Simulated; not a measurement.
# Si_i (8-fold void) (+3) in a 72-atom cell of SiO2 (P3_221), part 2 of 2

Wanted: the geometry of Si_i (8-fold void) at charge +3 in SiO2 (P3_221), and the states that it brings. We take a cell of 72 host atoms with 1 Si put in.

Plane-wave PAW DFT, PBEsol; relaxation and single points of a defect supercell at fixed charge in a uniform background.

So far: The starting structure; Relaxing the atoms, PBEsol.

### 2. Relaxing the atoms, PBEsol (continued)

Level of this step: plane-wave PAW DFT, PBEsol; relaxation of all atoms of a defect supercell at fixed charge in a uniform background.

The steps of the relaxation:

| step | energy less that of the first step (eV) | largest force component (eV/Å) |
| --- | --- | --- |
| 1 | 0.0000 | 5.9559 |
| 2 | -2.1035 | 3.8219 |
| 3 | -4.2765 | 2.1137 |
| 4 | -5.1655 | 0.5390 |
| 5 | -5.2634 | 0.4002 |
| 6 | -5.5101 | 0.4970 |
| 7 | -5.5647 | 0.2706 |
| 8 | -5.6186 | 0.3938 |
| 9 | -5.6721 | 0.1464 |
| 10 | -5.6829 | 0.1572 |
| 11 | -5.6859 | 0.1104 |
| 12 | -5.6873 | 0.1503 |
| 13 | -5.6919 | 0.1349 |
| 14 | -5.6931 | 0.1210 |
| 15 | -5.2863 | 1.9950 |
| 16 | -5.6963 | 0.0552 |
| 17 | -5.6967 | 0.0174 |
| 18 | -5.6967 | 0.0175 |
| 19 | -5.6966 | 0.0179 |

Relaxation step 15 was tried and not accepted.

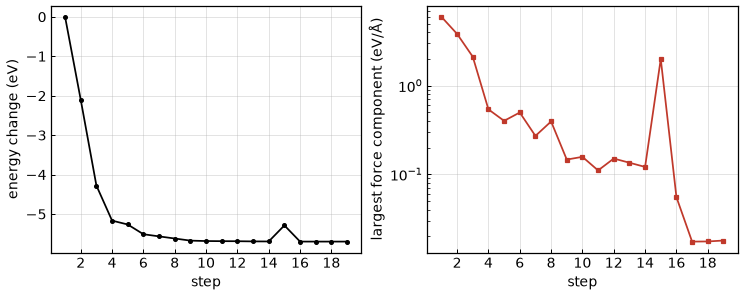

Energy and largest force along the relaxation.

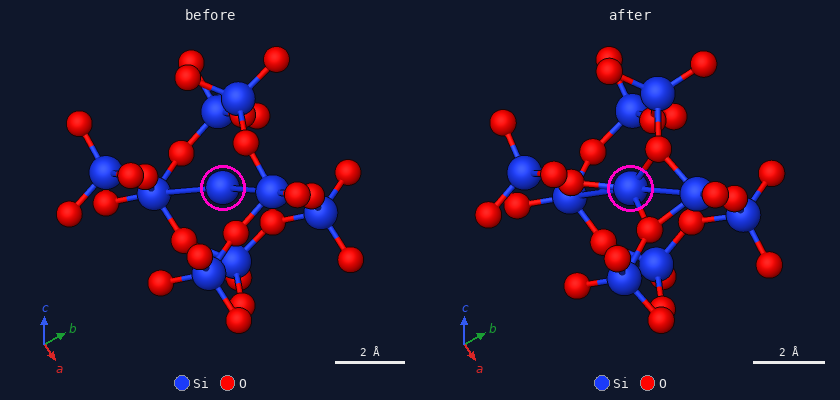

Before and after: the atoms that start within 5 Å of the centre. Si73, which moves most, is ringed if it is among them.

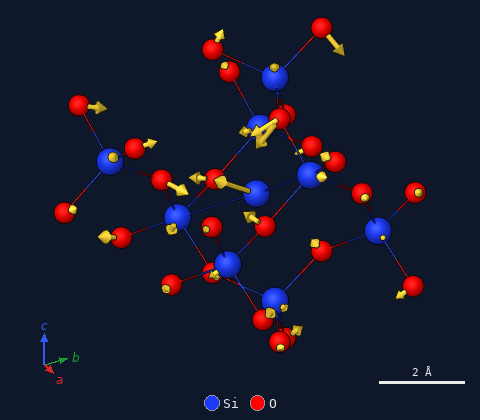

Displacements in the relaxation from the typed sites near the centre, exaggerated, the mean shift taken out; the longest in the cell stands for 0.56 Å.

The atoms that moved most (Å, from the sites as typed, ahead of the random displacement, the mean shift of all atoms taken out):

| atom | dx | dy | dz | length |
| --- | --- | --- | --- | --- |
| Si73 | 0.268 | -0.441 | 0.209 | 0.557 |
| O15 | -0.184 | -0.163 | -0.294 | 0.383 |
| O53 | 0.018 | -0.302 | -0.162 | 0.343 |
| O59 | 0.245 | 0.165 | -0.073 | 0.304 |
| O13 | 0.048 | 0.179 | -0.231 | 0.296 |
| O58 | 0.130 | -0.221 | 0.050 | 0.261 |
| O7 | -0.190 | -0.126 | 0.076 | 0.240 |
| O69 | -0.018 | 0.226 | -0.046 | 0.232 |

The largest force component ends at 0.0179 eV/Å, within the tolerance of 0.02 eV/Å. The energy fell by 5.70 eV, counted from the randomly displaced start.

Neighbours of Si73 at the end:

| atom | distance (Å) |
| --- | --- |
| O59 | 1.728 |
| O15 | 1.811 |
| O7 | 1.826 |
| O53 | 2.282 |
| Si11 | 2.518 |
| O45 | 2.615 |
| O4 | 2.651 |
| Si39 | 2.707 |

Among the atoms that came to bonding distance: O15–Si73 1.81 Å (from 2.39); O59–Si73 1.73 Å (from 2.28).

### 3. Single point on the relaxed structure

The relaxed structure is kept and the sampling changed to a 2×2×2 shifted mesh. This run also reports how far each state near the gap is spread, and the spin density at the nuclei.

The sampling is now a 2×2×2 shifted mesh.

qp3_M1.point/input.yaml

```yaml
crystal:
  checkpoint: "../qp3_M1.relax.run"
  host: checkpoint
total_charge: 3
basis:
  ecutwfc: 420
  xc_grid: 2
hamiltonian:
  xc: pbesol
kpoints:
  mp_grid: { grid: [2, 2, 2], shift: [0.5, 0.5, 0.5] }
magnetization:
  spin_polarized: true
  initial_magnetization: 1
  spin_locking: { lock_magnetization: hard }
scf:
  occupations: { method: fermi_dirac, width: 0.01 }
  max_iter: 100
output:
  forces: true
  eigenvalues: true
  charged_corrections:
    epsilon: [2.49, 2.49, 2.52]
    static_epsilon: [4.62, 4.62, 4.85]
    defect_position: [1.0, 0.173757, 0.416667]
  eigenstates: { localisation: true }
  populations: true
  efg: {}
checkpoint:
  read: "../qp3_M1.relax.run"
  write: "../qp3_M1.point.run"
  compress: false
  write_wavefunctions: false
  write_every: 100000
```

Command:

```
$ dft run input.yaml --threads 8 --pin off --max-ram 22609MiB --backend cpu --events-out ev --progress --plain --runs-dir out
```

Numbers of over 12 decimals in the logs are rounded to 6 here.

Log:

```text
[...]
crystal.checkpoint: the structure is that of <dir>, a `relax` run, at its step 19: its result, under pbesol at a charge of 3 e; 73 atoms read, 0 with a starting moment; crystal.structure_sha256 for this input is
[...]
Crystal: 73 atoms, lattice volume = 922.944 Å³
Basis set: ecut = 420 eV, 18049 PW (Γ), exchange–correlation on 144×144×150 points (8 copies of the dense FFT grid, shifted against one another)
Bands: 266, of which v1, the nominal top of the filled ones, is band 193 counted from 1 (192 counted from 0)
Symmetry: 1 space group operations
[...]
k-points: 4 of 8 (time reversal used)
[...]
Stability of the state it starts from, as read at its close in the collinear treatment: not read negative (Ritz values of 1 − χ₀K, real part plus size of imaginary part, from 1.0 to 1.3, by its mixing steps under no symmetry); [...]
Starting moments: Σ|m| = 1 μB on 73 of 73 sites; this step starts from the density that it was given
[...]
iter 1 solved again at ethr=2.74e-7 eV; its pass at ethr=3.10e-3 eV (dr2=1.05e-3 eV) is discarded
[...]
SCF iter   5: F=-42551.514159 eV  HF=-42551.514159 eV  |F-HF|=1.05e-8  |Δ(HF+E_count)|=   3.70e-8  Δρ=8.89e-7 (↑8.83e-7 ↓8.89e-7)  dr2=2.20e-8  dr2_m=2.98e-10  M=1.000 μB ∫|m|=1.044 μB  ethr=2.48e-11  ⟨swp⟩=3.5  Hψ=5244  notcnv=0
SCF 1 converged in 5 iterations: F = -42551.514159 eV  dr2 = 2.20e-8
[...]
SCF converged after 5 iterations
Magnetization: 1.0000 μB (193.0000 up, 192.0000 down)
Absolute magnetization: 1.0452 μB (∫|ρ↑−ρ↓|, with the PAW one-centre terms)
[...]
Per-site moments (μB) at R_I (Å): [(0.000145884, 0.659121), (-9.80290942050686e-6, 0.667086), (0.00103188, 0.655214), [... 70 left out ...]
Free energy (F): -42551.514159 eV
[...]
Internal energy: -42551.514159 eV  (E = F + TS)
E sigma→0 (E₀):  -42551.514159 eV
Fermi energy:    4.673993 (↑ 6.027177, ↓ 3.973665) eV
[...]
--- Forces (eV/Å), atoms counted from 1 ---
  atom   1  Si    -0.00923969     0.00613137    -0.01062988
  atom   2  Si    -0.00529677     0.00064220    -0.00904386
  [... 1 atom left out ...]
  atom   4  O      0.00148935     0.00457104     0.00558702
  atom   5  O      0.00516959     0.00019509     0.00355636
  [... 1 atom left out ...]
  atom   7  O     -0.00318492     0.00195573     0.00724818
  [... 3 atoms left out ...]
  atom  11  Si    -0.01190579    -0.00632118    -0.00563525
  [... 3 atoms left out ...]
  atom  15  O      0.00562920    -0.00293309    -0.00749563
  [... 23 atoms left out ...]
  atom  39  Si    -0.00832209    -0.01039569     0.00142470
  [... 5 atoms left out ...]
  atom  45  O      0.01029513     0.00448942    -0.00265665
  [... 7 atoms left out ...]
  atom  53  O     -0.00809601     0.00579442    -0.01928270
  [... 5 atoms left out ...]
  atom  59  O      0.00329947     0.00694731    -0.00480841
  [... 13 atoms left out ...]
  atom  73  Si     0.00766598     0.00590739     0.01313378
  max |Σ_I F_I| component: 4.51e-5 eV/Å
--- PAW observables at the nuclei: V_zz in 10²¹ V/m², potentials from the cell's mean, atoms counted from 1 ---
  [... 6 lines on atoms farther from the defect left out ...]
  atom   4  O  V_zz =    +8.328819   η = 0.3859   by run symmetry: allowed
            electrostatic potential = -618.484533 V   contact ρ = 2140.883373 e/Å³   contact ρ_s (e/Å³): all electrons +0.533898, valence +0.637830
  atom   5  O  V_zz =    +9.489047   η = 0.1552   by run symmetry: allowed
[...]
atom   7  O  V_zz =   -10.696393   η = 0.1934   by run symmetry: allowed
[...]
atom  11  Si V_zz =    -6.745823   η = 0.7554   by run symmetry: allowed
[...]
atom  15  O  V_zz =    -9.036431   η = 0.2163   by run symmetry: allowed
[...]
atom  39  Si V_zz =    +7.040886   η = 0.4089   by run symmetry: allowed
[...]
atom  45  O  V_zz =    +8.780081   η = 0.2323   by run symmetry: allowed
[...]
atom  53  O  V_zz =    -7.407638   η = 0.9494   by run symmetry: allowed
[...]
atom  59  O  V_zz =   -10.231755   η = 0.2161   by run symmetry: allowed
[...]
atom  73  Si V_zz =    +3.500778   η = 0.0298   by run symmetry: allowed
[...]
F Makov-Payne    = n/a  (the rows are of the electrons' constant alone; dft place-levels tells what screens the charge)
[...]
--- Band table (eV; the first three rows and the last of 8) ---
[...]
[... further k-points left out ...]
--- Löwdin populations: 73 sites ---
  site symbol       q [e]    m [muB]
     0     Si      2.2257    -0.0030
     1     Si      2.2134    -0.0000
  [... 1 atom left out ...]
     3      O      6.7369     0.0638
     4      O      6.7330     0.0020
  [... 1 atom left out ...]
     6      O      6.6765     0.0548
  [... 3 atoms left out ...]
    10     Si      2.2230     0.0029
  [... 3 atoms left out ...]
    14      O      6.6668     0.0357
  [... 23 atoms left out ...]
    38     Si      2.2356     0.0009
  [... 5 atoms left out ...]
    44      O      6.7282     0.0473
  [... 7 atoms left out ...]
    52      O      6.7214     0.0511
  [... 5 atoms left out ...]
    58      O      6.6653     0.0509
  [... 13 atoms left out ...]
    72     Si      2.6716     0.6278
  spilling = 0.013603 (of n_electrons = 385.000000)
```

Run time: 1.8 min. Hardware: 8 threads of Arm Neoverse V2, shared host; peak memory 8 GiB; 12 min of CPU time.

Under PBEsol at a 2×2×2 shifted mesh the largest force component on this structure is 0.02 eV/Å.

States next to the filling edge at the first k-point, on the run's own zero (eigenstates.tsv). The participation number counts the atoms that a state is spread over, of 73; bands count from 0.

| spin | band | energy (eV) | occupation | participation | largest share on | share |
| --- | --- | --- | --- | --- | --- | --- |
| down | 186 | 2.491 | 1.00 | 29.3 | O50 | 0.06 |
| down | 187 | 2.545 | 1.00 | 20.6 | O67 | 0.11 |
| down | 188 | 2.591 | 1.00 | 20.5 | O42 | 0.10 |
| down | 189 | 2.631 | 1.00 | 25.9 | O32 | 0.07 |
| down | 190 | 2.669 | 1.00 | 16.7 | O34 | 0.11 |
| down | 191 | 2.700 | 1.00 | 16.9 | O70 | 0.15 |
| down | 192 | 5.256 | 0.00 | 4.3 | Si73 | 0.45 |
| down | 193 | 8.251 | 0.00 | 9.8 | Si73 | 0.25 |
| down | 194 | 8.706 | 0.00 | 26.0 | Si73 | 0.11 |
| down | 195 | 8.898 | 0.00 | 12.1 | Si73 | 0.24 |
| down | 196 | 9.446 | 0.00 | 25.5 | Si73 | 0.14 |
| up | 187 | 2.544 | 1.00 | 20.5 | O67 | 0.11 |
| up | 188 | 2.589 | 1.00 | 20.5 | O42 | 0.10 |
| up | 189 | 2.630 | 1.00 | 25.7 | O32 | 0.07 |
| up | 190 | 2.668 | 1.00 | 16.6 | O34 | 0.11 |
| up | 191 | 2.699 | 1.00 | 16.8 | O70 | 0.15 |
| up | 192 | 4.105 | 1.00 | 4.4 | Si73 | 0.44 |
| up | 193 | 8.063 | 0.00 | 8.9 | Si73 | 0.27 |
| up | 194 | 8.448 | 0.00 | 14.1 | Si73 | 0.21 |
| up | 195 | 8.539 | 0.00 | 7.9 | Si73 | 0.32 |
| up | 196 | 9.231 | 0.00 | 27.5 | Si73 | 0.14 |
| up | 197 | 9.594 | 0.00 | 37.2 | Si11 | 0.06 |

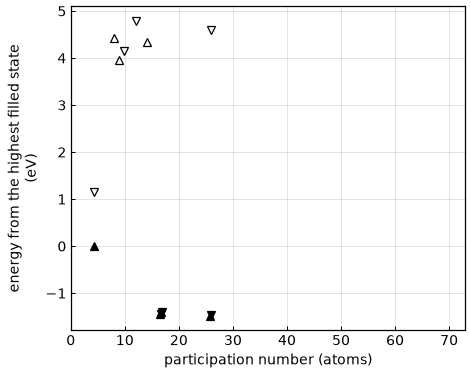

States next to the filling edge at the first k-point: energy against spread. Filled marks are occupied, open marks empty; triangles up and down are the spins.

Under PBEsol at the first k-point of a 2×2×2 shifted mesh, the highest filled state is spin up, spread over 4 of 73 atoms, and the lowest empty one, 1.15 eV above it, is spin down, spread over 4 of 73 atoms.

Löwdin populations of the atoms near the centre, and their excess over far atoms of the same element, which can also hold differences between inequivalent host sites (the log counts sites from 0):

| atom | distance from the centre (Å) | electrons | excess |
| --- | --- | --- | --- |
| Si73 | 0.55 | 2.672 | 0.457 |
| O15 | 2.03 | 6.667 | -0.092 |
| O59 | 2.03 | 6.665 | -0.093 |
| O53 | 2.04 | 6.721 | -0.037 |
| O7 | 2.11 | 6.676 | -0.082 |
| O4 | 2.16 | 6.737 | -0.022 |
| O45 | 2.43 | 6.728 | -0.030 |
| Si11 | 2.63 | 2.223 | 0.009 |

The largest moments in the atoms' spheres: Si73 0.16, O4 0.06, O7 0.05, O59 0.05, O53 0.05, O45 0.04 μB.

Contact couplings A = (2/3) μ0 ge μB gN μN ρs / (2S h), for each element's most abundant magnetic isotope:

| atom | isotope | distance from the centre (Å) | contact spin density (e/Å³) | A (MHz) |
| --- | --- | --- | --- | --- |
| Si73 | 29Si | 0.55 | 17.3 | -2279.0 |
| O59 | 17O | 2.03 | 1.03 | -92.5 |
| O7 | 17O | 2.11 | 0.960 | -86.3 |
| O53 | 17O | 2.04 | 0.628 | -56.4 |
| O4 | 17O | 2.16 | 0.534 | -48.0 |
| O15 | 17O | 2.03 | 0.288 | -25.8 |
| Si65 | 29Si | 3.64 | 0.166 | -21.9 |
| O45 | 17O | 2.43 | 0.216 | -19.4 |
| Si3 | 29Si | 3.68 | 0.0674 | -8.9 |
| Si39 | 29Si | 2.63 | -0.0397 | 5.2 |

### 4. Summary of results

| Quantity | Value |
| --- | --- |
| charge | +3 |
| total moment | 1.00 μB, locked in the input |
| energy gained in the first finished relaxation of this state as set up | 5.70 eV, from the start as set up |
| largest displacement from the places given at the start | 0.56 Å |
| neighbours of Si73 | O 1.73, O 1.81, O 1.83, O 2.28, Si 2.52, O 2.62, O 2.65 Å |
| highest filled state at the first k-point | spin up, spread over 4 of 73 atoms |
| lowest empty state at the first k-point | 1.15 eV above it, spin down, spread over 4 of 73 atoms |
| largest contact hyperfine coupling | -2279 MHz (29Si, Si73) |

What this shows: At charge +3 the cell relaxes by 5.70 eV from its start (a figure that depends in part on that start) in its first finished relaxation; after the last one (PBEsol) atoms stand up to 0.56 Å from the places given at the start; at the first k-point the highest filled state is spread over 4 of 73 atoms and the lowest empty one lies 1.15 eV above it. The energy fell by 5.697 eV from the randomly displaced start; against the sites as typed, Si73 ends farthest off, by 0.56 Å, once the mean shift is taken out. Atoms in the farther half of the cell moved by 0.11 Å (median): the host may distort by itself, the coarse k-points may move its atoms, or the cell is too small for the defect's strain, so these moves and energies may not be those of an isolated defect. What this leaves open: PBEsol makes the gap too small and tends to spread out bound carriers.

[Logs are printed without paths, hosts, clocks, repeated set-up lines and the standing remarks that a program may print on its own settings, such as how far it seeks lower states.]

[Hosts, paths, dates, database ids (printed as entryN), source tags and the programs' standing remarks are cut or masked in the printed files.]

[A defect's name tells the site on which it was built; relaxed atoms can leave that site.]

[For some hosts the program warned that the k-mesh of the response run may be too coarse for force constants and the static dielectric constant; such warnings are not shown here.]
